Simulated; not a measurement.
# CH5NSSi: a spread of methods and bases

Aim: run CH5NSSi under a spread of inputs, and see what each costs and gives.

Computed with an electronic-structure code, Gaussian basis. Level: the settings change from run to run.

### Step 1. The molecule

An earlier PBE0-D4 in a triple-zeta def2 set relaxation fixed the geometry.

SMILES `N[SiH2]C=S`, 9 atoms, charge 0, spin multiplicity 1.

Atoms are counted from 1 here; the program's logs count them from 0.

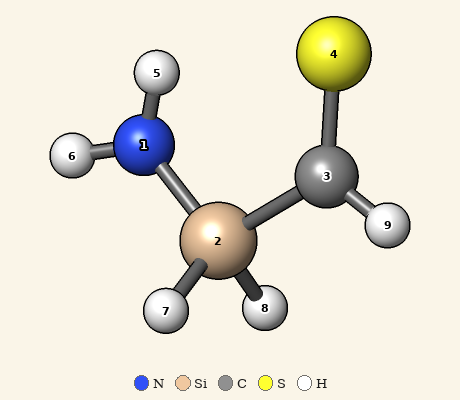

The structure; nitrogen blue, silicon light orange, carbon grey, sulfur yellow, hydrogen white; atoms are numbered from 1 in the order of the file.

### Step 2. SVWN5/6-31G

Set apart from the defaults: atoms shaken by 0.08 Å, density fitting with def2-universal-jkfit.

File in.yaml:

```yaml
crystal:
  periodic: [false, false, false]
  atoms:
    - {symbol: N, position_ang: [-0.956924, 0.581923, -1.056722]}
    - {symbol: Si, position_ang: [0.543745, 0.325815, -0.169124]}
    - {symbol: C, position_ang: [0.151251, -0.649164, 1.454113]}
    - {symbol: S, position_ang: [-1.234391, -1.135235, 1.780125]}
    - {symbol: H, position_ang: [-1.526875, 0.008494, -0.719606]}
    - {symbol: H, position_ang: [-0.991080, 0.766339, -1.957781]}
    - {symbol: H, position_ang: [1.621927, -0.647871, -0.930772]}
    - {symbol: H, position_ang: [1.251463, 1.706382, 0.068949]}
    - {symbol: H, position_ang: [1.047215, -0.776671, 1.982737]}
basis:
  gaussian: {orbitals: 6-31G, fitting: {mean_field: def2-universal-jkfit}}
hamiltonian: {xc: {name: SVWN5}}
```

Command:

```console
$ dft run in.yaml --threads 2 --pin off --events-out ev --progress --plain --max-ram 4352MiB
```

Standard output:

```text
Functional definition: SVWN5
  name "SVWN5"
  cite "Dirac, Proc. Camb. Phil. Soc. 26, 376 (1930) doi:10.1017/S0305004100016108"
  cite "Slater, Phys. Rev. 81, 385 (1951) doi:10.1103/PhysRev.81.385"
  cite "Vosko, Wilk & Nusair, Can. J. Phys. 58, 1200 (1980) doi:10.1139/p80-159"
  exchange = slater_x
  correlation = vwn5_c
498 factors; integrals over basis functions are off by at most 9.7e-2 eV
mean field evaluation 1: about -21211.7620 eV, gradient 7.7e1 eV
mean field evaluation 2: about -21159.5346 eV, gradient 1.4e2 eV
mean field evaluation 4: about -21222.9473 eV, gradient 2.3e1 eV
mean field evaluation 8: about -21224.3756 eV, gradient 2.8e-1 eV
mean field evaluation 16: about -21224.3760 eV, gradient 2.6e-5 eV
mean field -21224.37597831 eV, -779.9814308043 hartree, gradient 2.6e-5 eV, S^2 0.000000; 0 other end points of the search recorded, 0 dependent functions left out
reference -21224.37600998 eV, -779.9814319680 hartree; 24, 24 occupied and 30, 30 virtual orbitals, 498 factors
Total energy: -21224.37600998 eV, -779.9814319680 hartree
```

Wall time 0.5 s (2 threads of Arm Neoverse V1, shared host).

### Step 3. wB97X/cc-pVDZ

This run has charge +1, multiplicity 2.

File in.yaml:

```yaml
crystal:
  periodic: [false, false, false]
  atoms:
    - {symbol: N, position_ang: [-0.871836, 0.483656, -1.088325]}
    - {symbol: Si, position_ang: [0.614318, 0.266901, -0.291969]}
    - {symbol: C, position_ang: [0.234987, -0.593079, 1.339954]}
    - {symbol: S, position_ang: [-1.228254, -1.134231, 1.746251]}
    - {symbol: H, position_ang: [-1.674181, -0.004346, -0.718002]}
    - {symbol: H, position_ang: [-0.961472, 0.713868, -2.061721]}
    - {symbol: H, position_ang: [1.608104, -0.587334, -1.008637]}
    - {symbol: H, position_ang: [1.308776, 1.547640, 0.019375]}
    - {symbol: H, position_ang: [1.058059, -0.739376, 2.045974]}
basis:
  gaussian: {orbitals: cc-pVDZ}
total_charge: 1
magnetization: {spin_polarized: true, initial_magnetization: 1}
hamiltonian: {xc: {name: wB97X}}
```

Same command.

Standard output:

```text
Functional definition: wB97X
  name "wB97X"
  cite "Chai & Head-Gordon, J. Chem. Phys. 128, 084106 (2008) doi:10.1063/1.2834918"
  cite "Becke, J. Chem. Phys. 107, 8554 (1997) doi:10.1063/1.475007"
  parameter omega = 0.3/bohr
  parameter cx = 0.157706
  parameter cx1 = 0.726479
  parameter cx2 = 1.04760
  parameter cx3 = -5.70635
  parameter cx4 = 13.2794
  parameter css1 = -4.33879
  parameter css2 = 18.2308
  parameter css3 = -31.7430
  parameter css4 = 17.2901
  parameter cos1 = 2.37031
  parameter cos2 = -11.3995
  parameter cos3 = 6.58405
  parameter cos4 = -3.78132
  # The coefficients of nought are those of the uniform gas.
  exchange = spin_sum(e_x_unif_sr(omega)*poly(b97_u_x, 1 - cx, cx1, cx2, cx3, cx4)) + cx*exact_x_sr(omega)
      + exact_x_lr(omega)
  correlation = spin_sum(e_c_pw_same_spin*poly(b97_u_same, 1, css1, css2, css3, css4))
      + integral(e_c_pw_opposite_spin*poly(b97_u_opposite, 1, cos1, cos2, cos3, cos4))
860 factors; integrals over basis functions are off by at most 1.2e-3 eV
283 factors; integrals over basis functions are off by at most 7.6e-6 eV
mean field evaluation 1: about -21303.2619 eV, gradient 4.4e1 eV
mean field evaluation 2: about -21293.2157 eV, gradient 5.8e1 eV
mean field evaluation 4: about -21311.1643 eV, gradient 4.3e0 eV
mean field evaluation 8: about -21311.4158 eV, gradient 2.3e-1 eV
mean field evaluation 16: about -21311.4180 eV, gradient 2.7e-3 eV
mean field -21311.41797979 eV, -783.1801653594 hartree, gradient 6.8e-5 eV, S^2 0.762354; 2 other end points of the search recorded, 0 dependent functions left out
reference -21311.41795283 eV, -783.1801643687 hartree; 24, 23 occupied and 65, 66 virtual orbitals, 860 factors
Total energy: -21311.41795283 eV, -783.1801643687 hartree
```

It took 10 s on 2 threads of Arm Neoverse V1, shared host.

⟨S²⟩ 0.762.

### Step 4. HSE06/aug-cc-pVDZ

Options: atoms shaken by 0.08 Å, D3(BJ) dispersion, the search for lower states set to off.

File in.yaml:

```yaml
crystal:
  periodic: [false, false, false]
  atoms:
    - {symbol: N, position_ang: [-0.889444, 0.644817, -1.032893]}
    - {symbol: Si, position_ang: [0.686810, 0.344099, -0.362643]}
    - {symbol: C, position_ang: [0.203222, -0.630787, 1.303926]}
    - {symbol: S, position_ang: [-1.264773, -1.307059, 1.766855]}
    - {symbol: H, position_ang: [-1.691083, 0.063269, -0.695066]}
    - {symbol: H, position_ang: [-0.877600, 0.804296, -2.112643]}
    - {symbol: H, position_ang: [1.500586, -0.603227, -0.916681]}
    - {symbol: H, position_ang: [1.325102, 1.595861, 0.134980]}
    - {symbol: H, position_ang: [1.052210, -0.717021, 2.040392]}
basis:
  gaussian: {orbitals: aug-cc-pVDZ}
hamiltonian: {xc: {name: HSE06}, dispersion: d3bj}
scf: {lower_state_search: off}
output: {forces: true}
```

The command is unchanged.

Standard output:

```text
Functional definition: HSE06
  name "HSE06"
  cite "Heyd, Scuseria & Ernzerhof, J. Chem. Phys. 118, 8207 (2003) doi:10.1063/1.1564060"
  cite "Krukau, Vydrov, Izmaylov & Scuseria, J. Chem. Phys. 125, 224106 (2006) doi:10.1063/1.2404663"
  cite "Heyd & Scuseria, J. Chem. Phys. 120, 7274 (2004) doi:10.1063/1.1668634"
  cite "Ernzerhof & Perdew, J. Chem. Phys. 109, 3313 (1998) doi:10.1063/1.476928"
  cite "Perdew, Burke & Ernzerhof, Phys. Rev. Lett. 77, 3865 (1996) doi:10.1103/PhysRevLett.77.3865"
  parent pbe
  parameter a = 0.25
  parameter omega = 0.11/bohr
  # The whole range is PBE's own exchange, as in plane waves. The composition of these papers is wPBEh.
  exchange = pbe_x - a*pbe_x_sr(omega) + a*exact_x_sr(omega)
  correlation = pbe_c
these checks for a lower state are left out or cut short: stability, starts, cluster_reference, orbital_swaps, neighbouring_geometries, increment
1445 factors; integrals over basis functions are off by at most 1.0e-3 eV
200 factors; integrals over basis functions are off by at most 9.7e-7 eV
mean field evaluation 1: about -21298.4769 eV, gradient 7.2e1 eV
mean field evaluation 2: about -21266.5946 eV, gradient 1.2e2 eV
mean field evaluation 4: about -21310.0379 eV, gradient 8.1e0 eV
mean field evaluation 8: about -21310.2492 eV, gradient 5.3e-1 eV
mean field evaluation 16: about -21310.2501 eV, gradient 1.3e-4 eV
mean field -21310.25011046 eV, -783.1372469532 hartree, gradient 4.2e-6 eV, S^2 0.000000; 0 other end points of the search recorded, 0 dependent functions left out
the calculation of the forces begins
reference -21310.25019311 eV, -783.1372499904 hartree; 24, 24 occupied and 121, 121 virtual orbitals, 1445 factors
Total energy: -21310.40028109 eV, -783.1427656221 hartree
Atom 0 at    -0.889444     0.644817    -1.032893 Å, force    -0.290751     0.218260    -2.868308 eV/Å
Atom 1 at     0.686810     0.344099    -0.362643 Å, force    -3.216826     0.791921     3.233585 eV/Å
Atom 2 at     0.203222    -0.630787     1.303926 Å, force    -0.465319    -0.141567     0.551878 eV/Å
Atom 3 at    -1.264773    -1.307059     1.766855 Å, force     1.732715     0.912783    -0.824943 eV/Å
Atom 4 at    -1.691083     0.063269    -0.695066 Å, force     1.058870     0.522398    -0.538699 eV/Å
Atom 5 at    -0.877600     0.804296    -2.112643 Å, force    -0.533404    -0.496205     2.744559 eV/Å
Atom 6 at     1.500586    -0.603227    -0.916681 Å, force     2.047912    -1.739418    -1.635696 eV/Å
Atom 7 at     1.325102     1.595861     0.134980 Å, force     0.289213     0.029718    -0.271848 eV/Å
Atom 8 at     1.052210    -0.717021     2.040392 Å, force    -0.622411    -0.097891    -0.390528 eV/Å
Dipole moment:     0.356552     0.119074    -0.420875 e Å
Checks for a lower state left out: stability, starts, cluster_reference, orbital_swaps, neighbouring_geometries, increment
```

It took 4 s on 2 threads of Arm Neoverse V1, shared host.

Largest force 4.629 eV/Å, dipole 2.71 D.

### Step 5. RPA/def2-mTZVP

Options: high accuracy.

File in.yaml:

```yaml
crystal:
  periodic: [false, false, false]
  atoms:
    - {symbol: N, position_ang: [-0.871836, 0.483656, -1.088325]}
    - {symbol: Si, position_ang: [0.614318, 0.266901, -0.291969]}
    - {symbol: C, position_ang: [0.234987, -0.593079, 1.339954]}
    - {symbol: S, position_ang: [-1.228254, -1.134231, 1.746251]}
    - {symbol: H, position_ang: [-1.674181, -0.004346, -0.718002]}
    - {symbol: H, position_ang: [-0.961472, 0.713868, -2.061721]}
    - {symbol: H, position_ang: [1.608104, -0.587334, -1.008637]}
    - {symbol: H, position_ang: [1.308776, 1.547640, 0.019375]}
    - {symbol: H, position_ang: [1.058059, -0.739376, 2.045974]}
basis:
  gaussian: {orbitals: def2-mTZVP}
hamiltonian: {xc: {name: PBE0}}
correlation: {method: rpa}
accuracy: high
```

The command is unchanged.

Standard output:

```text
Functional definition: PBE0
  name "PBE0"
  cite "Adamo & Barone, J. Chem. Phys. 110, 6158 (1999) doi:10.1063/1.478522"
  cite "Perdew, Burke & Ernzerhof, Phys. Rev. Lett. 77, 3865 (1996) doi:10.1103/PhysRevLett.77.3865"
  parent pbe
  parameter a = 0.25
  parameter kappa = 0.804
  parameter beta = 0.06672455060314922
  exchange = (1 - a)*pbe_x(kappa = kappa, mu = beta*pi^2/3) + a*exact_x
  correlation = pbe_c(beta = beta)
1973 factors; integrals over basis functions are off by at most 4.1e-9 eV
mean field evaluation 1: about -21302.6227 eV, gradient 6.8e1 eV
mean field evaluation 2: about -21302.8338 eV, gradient 6.8e1 eV
mean field evaluation 4: about -21311.5491 eV, gradient 1.1e1 eV
mean field evaluation 8: about -21311.9222 eV, gradient 3.1e-1 eV
mean field evaluation 16: about -21311.9371 eV, gradient 1.5e-4 eV
mean field -21311.93707180 eV, -783.1992416390 hartree, gradient 9.5e-8 eV, S^2 0.000000; 0 other end points of the search recorded, 0 dependent functions left out
12 core orbitals not correlated: weight in the atoms' cores, before any rotation towards them, 1.000 or more for the frozen orbitals, at most 0.000 for the correlated occupied ones
reference -21270.95287770 eV, -781.6931002858 hartree; 12, 12 occupied and 73, 73 virtual orbitals, 1973 factors
Total energy: -21291.94478753 eV, -782.4645387431 hartree
```

Wall time 9 s (2 threads of Arm Neoverse V1, shared host).

### Step 6. r2SCANh/aug-cc-pVDZ

Set apart from the defaults: a point charge of 0.50 e beside it, D4 dispersion.

in.yaml, as its differences from that of step 5:

```diff
@@ -13,5 +13,4 @@
 basis:
-  gaussian: {orbitals: def2-mTZVP}
-hamiltonian: {xc: {name: PBE0}}
-correlation: {method: rpa}
-accuracy: high
+  gaussian: {orbitals: aug-cc-pVDZ, point_charges: [{charge: 0.50, position_ang: [5.157, -0.160, -0.457]}]}
+hamiltonian: {xc: {name: r2SCANh}, dispersion: d4}
+output: {forces: true}
```

Same command.

Standard output:

```text
Functional definition: r2SCANh
  name "r2SCANh"
  cite "Bursch, Neugebauer, Ehlert & Grimme, J. Chem. Phys. 156, 134105 (2022) doi:10.1063/5.0086040"
  cite "Furness, Kaplan, Ning, Perdew & Sun, J. Phys. Chem. Lett. 11, 8208 (2020) doi:10.1021/acs.jpclett.0c02405"
  cite "Furness, Kaplan, Ning, Perdew & Sun, J. Phys. Chem. Lett. 11, 9248 (2020) doi:10.1021/acs.jpclett.0c03077"
  parent r2scan
  parameter a = 0.1
  parameter k0 = 0.174
  parameter k1 = 0.065
  parameter a1 = 4.9479
  exchange = (1 - a)*r2scan_x(k0 = k0, k1 = k1, a1 = a1) + a*exact_x
  correlation = r2scan_c
1445 factors; integrals over basis functions are off by at most 8.9e-4 eV
mean field evaluation 1: about -21305.0733 eV, gradient 7.7e1 eV
mean field evaluation 2: about -21274.3328 eV, gradient 1.2e2 eV
mean field evaluation 4: about -21318.2888 eV, gradient 5.0e0 eV
mean field evaluation 8: about -21318.3706 eV, gradient 1.4e-1 eV
mean field evaluation 16: about -21318.3707 eV, gradient 2.2e-5 eV
mean field -21318.37066408 eV, -783.4356717944 hartree, gradient 2.2e-5 eV, S^2 0.000000; 0 other end points of the search recorded, 0 dependent functions left out
the calculation of the forces begins
reference -21318.37069626 eV, -783.4356729767 hartree; 24, 24 occupied and 121, 121 virtual orbitals, 1445 factors
Total energy: -21318.42346827 eV, -783.4376123126 hartree
Atom 0 at    -0.871836     0.483656    -1.088325 Å, force    -0.328255     0.138883    -0.259343 eV/Å
Atom 1 at     0.614318     0.266901    -0.291969 Å, force     0.125677     0.006116     0.241075 eV/Å
Atom 2 at     0.234987    -0.593079     1.339954 Å, force     0.480056     0.148889    -0.135499 eV/Å
Atom 3 at    -1.228254    -1.134231     1.746251 Å, force    -0.653563    -0.236547     0.182447 eV/Å
Atom 4 at    -1.674181    -0.004346    -0.718002 Å, force    -0.141006    -0.085892     0.034149 eV/Å
Atom 5 at    -0.961472     0.713868    -2.061721 Å, force    -0.048789     0.047748    -0.144698 eV/Å
Atom 6 at     1.608104    -0.587334    -1.008637 Å, force     0.247055    -0.135176    -0.113945 eV/Å
Atom 7 at     1.308776     1.547640     0.019375 Å, force     0.150007     0.152297     0.017300 eV/Å
Atom 8 at     1.058059    -0.739376     2.045974 Å, force     0.189136    -0.035829     0.191733 eV/Å
Dipole moment:    -0.040261     0.047377    -0.209049 e Å
```

Run time: 7.5 s. Hardware: 2 threads of Arm Neoverse V1, shared host.

Largest force 0.719 eV/Å, dipole 1.05 D.

### Step 7. PBE-QIDH/def2-mTZVP

Set apart from the defaults: unrestricted orbitals.

in.yaml, as its differences from that of step 6:

```diff
@@ -13,4 +13,5 @@
 basis:
-  gaussian: {orbitals: aug-cc-pVDZ, point_charges: [{charge: 0.50, position_ang: [5.157, -0.160, -0.457]}]}
-hamiltonian: {xc: {name: r2SCANh}, dispersion: d4}
+  gaussian: {orbitals: def2-mTZVP}
+magnetization: {spin_polarized: true, initial_magnetization: 0}
+hamiltonian: {xc: {name: PBE-QIDH}}
 output: {forces: true}
```

Launched as before.

Standard output:

```text
Functional definition: PBE-QIDH
  name "PBE-QIDH"
  cite "Brémond, Sancho-García, Pérez-Jiménez & Adamo, J. Chem. Phys. 141, 031101 (2014) doi:10.1063/1.4890314"
  cite "Perdew, Burke & Ernzerhof, Phys. Rev. Lett. 77, 3865 (1996) doi:10.1103/PhysRevLett.77.3865"
  parameter a = 3^(-1/3)
  parameter c = 1/3
  exchange = (1 - a)*pbe_x + a*exact_x
  correlation = (1 - c)*pbe_c + c*(mp2_os + mp2_ss)
886 factors; integrals over basis functions are off by at most 1.1e-3 eV
mean field evaluation 1: about -21296.2923 eV, gradient 3.0e1 eV
mean field evaluation 2: about -21296.2933 eV, gradient 3.0e1 eV
mean field evaluation 4: about -21299.9663 eV, gradient 2.2e0 eV
mean field evaluation 8: about -21299.9962 eV, gradient 5.0e-2 eV
mean field evaluation 16: about -21299.9962 eV, gradient 8.5e-5 eV
mean field evaluation 32: about -21299.9556 eV, gradient 4.7e-1 eV
mean field -21299.99624082 eV, -782.7604241943 hartree, gradient 4.9e-6 eV, S^2 0.000000; 4 other end points of the search recorded, 0 dependent functions left out
12 core orbitals not correlated: weight in the atoms' cores, before any rotation towards them, 1.000 or more for the frozen orbitals, at most 0.000 for the correlated occupied ones
reference -21299.99625296 eV, -782.7604246404 hartree; 12, 12 occupied and 73, 73 virtual orbitals, 886 factors
second order -16.17977283 eV of doubles, -0.00000000 eV of singles
the calculation of the forces begins
Total energy: -21305.38951057 eV, -782.9586232019 hartree
Atom 0 at    -0.871836     0.483656    -1.088325 Å, force    -0.113015    -0.042066     0.025194 eV/Å
Atom 1 at     0.614318     0.266901    -0.291969 Å, force     0.308740     0.071452    -0.040447 eV/Å
Atom 2 at     0.234987    -0.593079     1.339954 Å, force     0.453704     0.102708    -0.003869 eV/Å
Atom 3 at    -1.228254    -1.134231     1.746251 Å, force    -0.343841    -0.153251     0.150197 eV/Å
Atom 4 at    -1.674181    -0.004346    -0.718002 Å, force     0.041066     0.073077    -0.113635 eV/Å
Atom 5 at    -0.961472     0.713868    -2.061721 Å, force    -0.032030    -0.031201     0.055153 eV/Å
Atom 6 at     1.608104    -0.587334    -1.008637 Å, force    -0.093033     0.080732     0.056795 eV/Å
Atom 7 at     1.308776     1.547640     0.019375 Å, force    -0.066686    -0.125615    -0.027605 eV/Å
Atom 8 at     1.058059    -0.739376     2.045974 Å, force    -0.154906     0.024164    -0.101782 eV/Å
Dipole moment:     0.135457     0.032618    -0.260173 e Å
```

Run time: 14 s. Hardware: 2 threads of Arm Neoverse V1, shared host.

Largest force 0.465 eV/Å, dipole 1.42 D, ⟨S²⟩ 0.000.

### Step 8. B3LYP/cc-pVTZ-DK

This run has high accuracy.

in.yaml, as its differences from that of step 7:

```diff
@@ -13,5 +13,5 @@
 basis:
-  gaussian: {orbitals: def2-mTZVP}
-magnetization: {spin_polarized: true, initial_magnetization: 0}
-hamiltonian: {xc: {name: PBE-QIDH}}
+  gaussian: {orbitals: cc-pVTZ-DK}
+hamiltonian: {xc: {name: B3LYP}}
+accuracy: high
 output: {forces: true}
```

Launched as before.

Standard output:

```text
Functional definition: B3LYP
  name "B3LYP"
  cite "Stephens, Devlin, Chabalowski & Frisch, J. Phys. Chem. 98, 11623 (1994) doi:10.1021/j100096a001"
  cite "Becke, Phys. Rev. A 38, 3098 (1988) doi:10.1103/PhysRevA.38.3098"
  cite "Lee, Yang & Parr, Phys. Rev. B 37, 785 (1988) doi:10.1103/PhysRevB.37.785"
  cite "Vosko, Wilk & Nusair, Can. J. Phys. 58, 1200 (1980) doi:10.1139/p80-159"
  parameter a0 = 0.2
  parameter ax = 0.72
  parameter ac = 0.81
  exchange = (1 - a0 - ax)*slater_x + ax*b88_x + a0*exact_x
  correlation = (1 - ac)*vwn_rpa_c + ac*lyp_c
3492 factors; integrals over basis functions are off by at most 3.4e-9 eV
mean field evaluation 1: about -21360.6952 eV, gradient 7.4e1 eV
mean field evaluation 2: about -21338.5382 eV, gradient 1.1e2 eV
mean field evaluation 4: about -21371.3162 eV, gradient 9.9e0 eV
mean field evaluation 8: about -21371.6729 eV, gradient 8.7e-1 eV
mean field evaluation 16: about -21371.6750 eV, gradient 2.0e-4 eV
mean field -21371.67495901 eV, -785.3945685020 hartree, gradient 2.5e-8 eV, S^2 0.000000; 0 other end points of the search recorded, 0 dependent functions left out
the calculation of the forces begins
reference -21371.67500241 eV, -785.3945700969 hartree; 24, 24 occupied and 174, 174 virtual orbitals, 3492 factors
Total energy: -21371.67500241 eV, -785.3945700969 hartree
Relativity: scalar
Atom 0 at    -0.871836     0.483656    -1.088325 Å, force    -0.243928     0.050005    -0.137090 eV/Å
Atom 1 at     0.614318     0.266901    -0.291969 Å, force     0.360951     0.056518    -0.023795 eV/Å
Atom 2 at     0.234987    -0.593079     1.339954 Å, force     0.433276     0.069122     0.072620 eV/Å
Atom 3 at    -1.228254    -1.134231     1.746251 Å, force    -0.439389    -0.199840     0.199395 eV/Å
Atom 4 at    -1.674181    -0.004346    -0.718002 Å, force    -0.013255     0.015704    -0.045875 eV/Å
Atom 5 at    -0.961472     0.713868    -2.061721 Å, force    -0.019685     0.001774    -0.014765 eV/Å
Atom 6 at     1.608104    -0.587334    -1.008637 Å, force    -0.010996     0.022825     0.013744 eV/Å
Atom 7 at     1.308776     1.547640     0.019375 Å, force    -0.010727    -0.029015    -0.011623 eV/Å
Atom 8 at     1.058059    -0.739376     2.045974 Å, force    -0.056246     0.012906    -0.052611 eV/Å
Dipole moment:     0.112063     0.049308    -0.245100 e Å
```

Run time: 23 s. Hardware: 2 threads of Arm Neoverse V1, shared host; peak memory 1.1 GiB.

Largest force 0.522 eV/Å, dipole 1.32 D.

(Part 1 of 2 ends here.)
